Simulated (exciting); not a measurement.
# Se K-edge absorption of ZnSe (Stilleite), all-electron BSE

How far do the exchange and direct terms reshape the Se K edge of ZnSe (Stilleite)?

Program: exciting sodium. Level of theory: X-ray absorption, core-level Bethe-Salpeter equation, exchange and statically screened direct term, Tamm-Dancoff, all-electron LAPW+lo PBE. Results are calculated unless marked as measured.

### 1. The structure

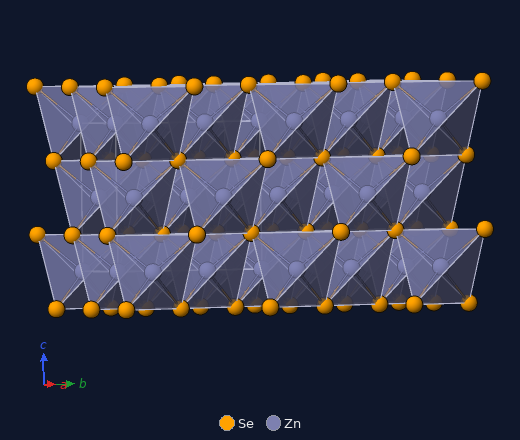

Start, viewed slightly off an axis; selenium orange, zinc blue. 2×2×1 cells are drawn. This picture shows the conventional cell, with its axes. Some periodic images of atoms are drawn too.

Coordinates:

```cif
data_structure
_symmetry_space_group_name_H-M 'F-43m'
_symmetry_Int_Tables_number 216
_cell_length_a 5.6676
_cell_length_b 5.6676
_cell_length_c 5.6676
_cell_angle_alpha 90.000
_cell_angle_beta 90.000
_cell_angle_gamma 90.000
_cell_volume 182.05
loop_
_atom_site_label
_atom_site_type_symbol
_atom_site_symmetry_multiplicity
_atom_site_Wyckoff_symbol
_atom_site_fract_x
_atom_site_fract_y
_atom_site_fract_z
_atom_site_occupancy
Se1 Se 4 c 0.25000 0.25000 0.25000 1
Zn1 Zn 4 a 0.00000 0.00000 0.00000 1
```

Differences between curves are given as r.m.s. difference over r.m.s. height.

### 2. Ground state

The species files are the program's own, with muffin-tin radii set in the input.

input.xml reads:

```
<input>
  <title>ZnSe</title>
  <structure speciespath="." autormt="false" epslat="1.0e-5">
    <crystal>
      <basevect>0.0000000000 5.3551058910 5.3551058910</basevect>
      <basevect>5.3551058910 0.0000000000 5.3551058910</basevect>
      <basevect>5.3551058910 5.3551058910 0.0000000000</basevect>
    </crystal>
    <species speciesfile="Se.xml" rmt="2.259">
      <atom coord="0.7500000000 0.7500000000 0.7500000000"/>
    </species>
    <species speciesfile="Zn.xml" rmt="2.240">
      <atom coord="0.0000000000 0.0000000000 0.0000000000"/>
    </species>
  </structure>
  <groundstate do="fromscratch" xctype="GGA_PBE" ngridk="4 4 4" rgkmax="7" gmaxvr="14" nempty="8" swidth="0.001" maxscl="100" epsengy="1e-5"/>
</input>
```

Command:

```
> OMP_NUM_THREADS=1 mpirun -n 2 exciting
```

Log:

```text
EXCITING SODIUM started
********************************************************************************
* Ground-state run starting from atomic densities                              *
********************************************************************************
+ Starting initialization                                                      +
 Lattice vectors (cartesian) :
      0.0000000000      5.3551058910      5.3551058910
      5.3551058910      0.0000000000      5.3551058910
      5.3551058910      5.3551058910      0.0000000000
 Reciprocal lattice vectors (cartesian) :
     -0.5866536942      0.5866536942      0.5866536942
      0.5866536942     -0.5866536942      0.5866536942
      0.5866536942      0.5866536942     -0.5866536942
 Unit cell volume                           :     307.1384473081
 Brillouin zone volume                      :       0.8076169415
 Species :    1 (Se)
     parameters loaded from                 :    Se.xml
     name                                   :    selenium
     nuclear charge                         :     -34.00000000
     electronic charge                      :      34.00000000
     atomic mass                            :  143935.27480000
     muffin-tin radius                      :       2.25900000
     # of radial points in muffin-tin       :     350
     atomic positions (lattice) :
       1 :   0.00000000  0.00000000  0.00000000
 Species :    2 (Zn)
     parameters loaded from                 :    Zn.xml
     name                                   :    zinc
     nuclear charge                         :     -30.00000000
     electronic charge                      :      30.00000000
     atomic mass                            :  119198.67800000
     muffin-tin radius                      :       2.24000000
     # of radial points in muffin-tin       :     350
     atomic positions (lattice) :
       1 :   0.25000000  0.25000000  0.25000000
 Total number of atoms per unit cell        :       2
 Spin treatment                             :    spin-unpolarised
 Number of Bravais lattice symmetries       :      48
 Number of crystal symmetries               :      24
 k-point grid                               :       4    4    4
 Total number of k-points                   :      10
 k-point set is reduced with crystal symmetries
 R^MT_min * |G+k|_max (rgkmax)              :       7.00000000
 Species with R^MT_min                      :       2 (Zn)
 Maximum |G+k| for APW functions            :       3.12500000
 Maximum |G| for potential and density      :      14.00000000
 G-vector grid sizes                        :      36    36    36
 Total number of G-vectors                  :   14211
 Maximum angular momentum used for
     APW functions                          :       8
     computing H and O matrix elements      :       8
     potential and density                  :       8
     inner part of muffin-tin               :       2
 Total nuclear charge                       :     -64.00000000
 Total electronic charge                    :      64.00000000
 Total core charge                          :      30.00000000
 Total valence charge                       :      34.00000000
 Number of empty states                     :       8
 Total number of valence states             :      26
 Maximum Hamiltonian size                   :     195
 Maximum number of plane-waves              :     169
 Total number of local-orbitals             :      26
 Exchange-correlation type                  :      20
     Perdew-Burke-Ernzerhof, Phys. Rev. Lett. 77, 3865 (1996)
     Generalised gradient approximation (GGA)
 Smearing scheme                            :    Gaussian
 Smearing width                             :       0.00100000
 Using multisecant Broyden potential mixing
+ Ending initialization                                                        +
********************************************************************************
* Groundstate module started                                                   *
********************************************************************************
 Output level for this task is set to normal
+ Self-consistent loop started                                                 +
 Density and potential initialised from atomic data
+ SCF iteration number :    1                                                  +
 Total energy                               :     -4226.25111272
 _______________________________________________________________
 Fermi energy                               :         0.13918750
 Kinetic energy                             :      4317.74535827
 Coulomb energy                             :     -8384.27364989
 Exchange energy                            :      -156.60818092
 Correlation energy                         :        -3.11464018
 DOS at Fermi energy (states/Ha/cell)       :         0.00000000
 Electron charges :
     core                                   :        30.00000000
     core leakage                           :         0.00036090
     valence                                :        34.00000000
     interstitial                           :         3.17193633
     charge in muffin-tin spheres :
                  atom     1    Se          :        32.35699021
                  atom     2    Zn          :        28.47107346
     total charge in muffin-tins            :        60.82806367
     total charge                           :        64.00000000
 Estimated fundamental gap                  :         0.05787848
        valence-band maximum at    1      0.0000  0.0000  0.0000
     conduction-band minimum at    1      0.0000  0.0000  0.0000
[... further iterations ...]
| Convergence targets achieved. Performing final SCF iteration                 +
 Total energy                               :     -4226.40481176
 _______________________________________________________________
 Fermi energy                               :         0.14076279
 Kinetic energy                             :      4317.41714041
 Coulomb energy                             :     -8384.07513036
 Exchange energy                            :      -156.63030262
 Correlation energy                         :        -3.11651918
 DOS at Fermi energy (states/Ha/cell)       :         0.00000000
 Electron charges :
     core                                   :        30.00000000
     core leakage                           :         0.00035736
     valence                                :        34.00000000
     interstitial                           :         3.23398936
     charge in muffin-tin spheres :
                  atom     1    Se          :        32.16354299
                  atom     2    Zn          :        28.60246765
     total charge in muffin-tins            :        60.76601064
     total charge                           :        64.00000000
 Estimated fundamental gap                  :         0.04632980
        valence-band maximum at    1      0.0000  0.0000  0.0000
     conduction-band minimum at    1      0.0000  0.0000  0.0000
+ Self-consistent loop stopped                                                 +
 STATE.OUT is written
********************************************************************************
* Groundstate module stopped                                                   *
********************************************************************************
 Total time spent (seconds)                 :        16.08
| EXCITING SODIUM stopped                                                      =
```

Elapsed: 18 s, on 2 MPI ranks of Arm Neoverse V1, shared host.

The mesh shows a gap of 1.26 eV. Core levels (Dirac, from the valence top):

```tsv
atom	level	energy (eV)
Se	2s1/2	-1600.1
Se	2p1/2	-1434.8
Se	2p3/2	-1393.0
Se	3s1/2	-207.1
Se	3p1/2	-150.6
Se	3p3/2	-144.7
Zn	2s1/2	-1154.0
Zn	2p1/2	-1015.8
Zn	2p3/2	-991.9
Zn	3s1/2	-125.2
```

### 3. A richer basis for the empty states

Each species file gets more local orbitals, built from u and its energy derivative at 0.15 Ha and u at 0.9 Ha.

input.xml is that of step 2.

SPECIES.xml, added lines reads:

```
<lo l="L">  <!-- L = 0, 1, 2 -->
  <wf matchingOrder="0" trialEnergy="0.1500" searchE="false"/>
  <wf matchingOrder="1" trialEnergy="0.1500" searchE="false"/>
  <wf matchingOrder="0" trialEnergy="0.9000" searchE="false"/>
</lo>
```

Command:

```
> OMP_NUM_THREADS=1 mpirun -n 2 exciting
```

Log:

```text
EXCITING SODIUM started
********************************************************************************
* Ground-state run starting from atomic densities                              *
********************************************************************************
+ Starting initialization                                                      +
[... lattice and species ...]
 Spin treatment                             :    spin-unpolarised
 Number of Bravais lattice symmetries       :      48
[...]
valence-band maximum at    1      0.0000  0.0000  0.0000
     conduction-band minimum at    1      0.0000  0.0000  0.0000
+ Self-consistent loop stopped                                                 +
 STATE.OUT is written
********************************************************************************
* Groundstate module stopped                                                   *
********************************************************************************
 Total time spent (seconds)                 :        14.49
| EXCITING SODIUM stopped                                                      =
[key lines of the parts left out:]
Total energy                               :     -4226.40550535
Fermi energy                               :         0.14118714
```

It took 16 s on 2 MPI ranks.

Against the first ground state the total energy moves by -9 meV an atom and the gap by 0.00 eV.

[end of part 1 of 2]

[Banner, clock and machine lines of the logs are left out without a mark of their own.]

[Logs are printed without paths, hosts, clocks, repeated set-up lines and the standing remarks that a program may print on its own settings, such as how far it seeks lower states.]

[Hosts, paths, dates, database ids (printed as entryN), source tags and the programs' standing remarks are cut or masked in the printed files.]
